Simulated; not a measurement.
# EuIn₂Au: which moments are parallel?

EuIn₂Au, orthorhombic, space group Cmcm (No. 63). Collinear spins, PBE+U. Arrows show the moments; their direction in space is only a way to draw them. Other atoms are drawn small. Thin lines mark a cell that repeats in the calculation.

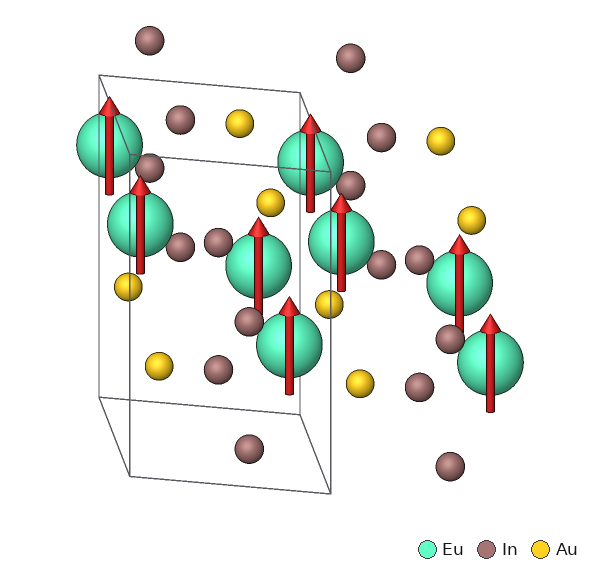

The Eu atoms carry 6.92 μB each, as the program attributes them to the atoms. All Eu moments point the same way: the order is ferromagnetic. Whether this order is the lowest in energy takes runs of other orders to tell.

Run time: 1.8 min on 4 threads of Intel Xeon Platinum 8259CL at 2.50GHz (Skylake/Cascade Lake), shared host (SCF, PBE+U, spin-polarised, EuIn2Au, 8 atoms, k-mesh 10×10×6, cutoff 420 eV).
